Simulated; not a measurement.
In doubt: masses and optical values from hybrid runs of this build are listed as unsure (in some of the runs), which bears on the screening that GW takes from such a start.

The crystal is LaRhO3 (Pnma).

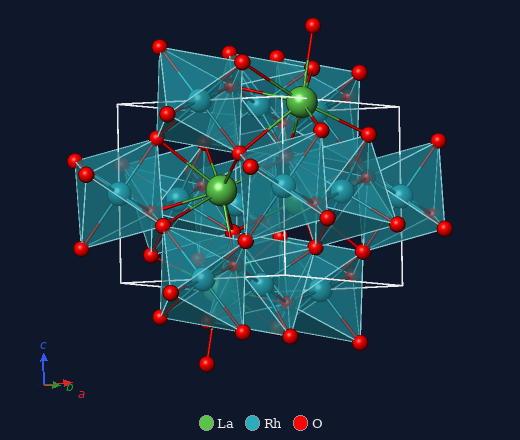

The structure (lanthanum green, rhodium blue, oxygen red). Some periodic images of atoms are drawn too.

The structure is orthorhombic, space group Pnma (No. 62). The conventional cell has a = 5.700 Å, b = 7.897 Å, c = 5.524 Å, α = 90.00°, β = 90.00°, γ = 90.00°. Nearest to La lie 8 O at 2.37 to 2.75 Å. Nearest to Rh lie 6 O at 2.04 to 2.07 Å. Nearest to O lie 2 Rh at 2.05 to 2.07 Å and 3 La at 2.40 to 2.75 Å. Nearest to O lie 2 Rh at 2.04 Å and 2 La at 2.37 to 2.48 Å. Farther neighbours and most contacts between anions are not listed.

```xyz
20
Lattice="5.7005 0.0000 0.0000 0.0000 7.8968 0.0000 0.0000 0.0000 5.5242" Properties=species:S:1:pos:R:3 pbc="T T T"
La    2.5251    1.9742    2.8393
La    0.3252    5.9226    0.0772
La    5.3753    1.9742    5.4470
La    3.1754    5.9226    2.6849
Rh    0.0000    0.0000    2.7621
Rh    2.8502    0.0000    0.0000
Rh    2.8502    3.9484    0.0000
Rh    0.0000    3.9484    2.7621
O     1.1526    0.3751    4.4359
O     1.6976    7.5217    1.6738
O     4.0029    3.5733    3.8504
O     4.5479    4.3235    1.0883
O     4.5479    7.5217    1.0883
O     4.0029    0.3751    3.8504
O     1.6976    4.3235    1.6738
O     1.1526    3.5733    4.4359
O     0.1163    1.9742    2.2550
O     2.7340    5.9226    5.0171
O     2.9665    1.9742    0.5071
O     5.5842    5.9226    3.2692
```

The cell and positions come from the Crystallography Open Database and are kept as given unless a step says otherwise. Spin-orbit coupling is left out unless a run names it. PAW set soft_2, made with PBE.

Gaps computed with an electronic-structure code without a self-energy: HSE06 2.13 eV and PBE0 2.90 eV.

Question: Estimate the G0W0@HSE06 gap with 2×2×2 mesh, 434 empty bands, screening to 84 eV, default PAW files.

About 2.35 eV: on its mesh the run moves the gap from 2.13 eV by +0.23 eV. Among the scalar-relativistic levels given, HSE06 is nearest (−0.22 eV). Bands and cutoff are finite, so the gap is not at the basis limit. The miss can reach some tenths of an eV and take either sign; the mesh is an error of its own. The 2×2×2 mesh is coarse for this cell (its supercell is 11 Å along the shortest edge). The RPA ε∞ on it, from the HSE06 start, is 5.16, 5.18 and 5.25; such meshes misread the long-range screening, most where the gap is narrow. Empty 4f levels lie among the conduction bands. Their place in the start is unsure; it enters the screening, and the edge itself where they lie low. The runs have no spin polarisation. For a closed low-spin shell that is the natural state; where a d or f shell is open it is a constraint, and the gap is then not the crystal's own. With d states at the gap, one-shot GW leans hard on its start. The many-body steps are scalar-relativistic: spin-orbit coupling is not in them.

Run times and hardware (LaRhO3, 20 atoms, cutoff 420 eV), all on 1 × NVIDIA GB200 (shared by up to 2 runs) with 24 threads of Arm Neoverse V2, shared host:

| run | level | k-mesh | empty bands | screening cutoff | frequencies | wall time |
| --- | --- | --- | --- | --- | --- | --- |
| SCF and bands | HSE06 | 4×2×4 | – | – | – | 26 s |
| G0W0 | HSE06 | 2×2×2 | 434 | 84 eV | contour deformation | 30 s |
| SCF and bands | PBE0 | 4×2×4 | – | – | – | 31 s |

[Paths, hosts, dates, memory and timing lines, banners, echoed tables and standing remarks are left out of the program output.]

[Logs are printed without paths, hosts, clocks, repeated set-up lines and the standing remarks that a program may print on its own settings, such as how far it seeks lower states.]

[Runs of the session that timed out or met a known fault of the program may be left out.]

[Cells called generated may have been cut or substituted from an entry of the Crystallography Open Database or the Materials Project.]

[Hosts, paths, dates, database ids (printed as entryN), source tags and the programs' standing remarks are cut or masked in the printed files.]
